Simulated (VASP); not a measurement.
# ZrSiS: zone-centre modes as displacements

ZrSiS, tetragonal, space group P4/nmm (No. 129), a = 3.549 Å and c = 8.163 Å. The arrows show how the atoms move in one of the vibrations at the zone centre; half a period later all arrows turn round. Modes computed with PBE in VASP (8 × 8 × 4 k-points), at the computed lattice constants.

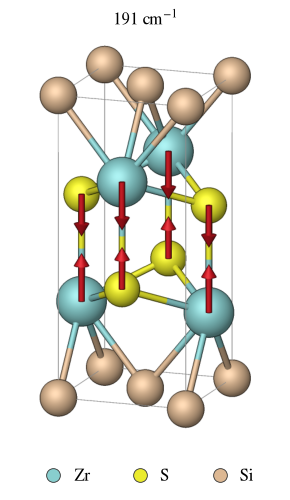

The mode at 191 cm⁻¹: only Zr and S atoms move.

Cost of the run (VASP, finite displacements, PBE, ZrSiS, 6 atoms, k-mesh 8×8×4, cutoff 450 eV): 3 min of wall time on 8 MPI ranks of Intel Xeon 6975P-C (Granite Rapids), shared host.
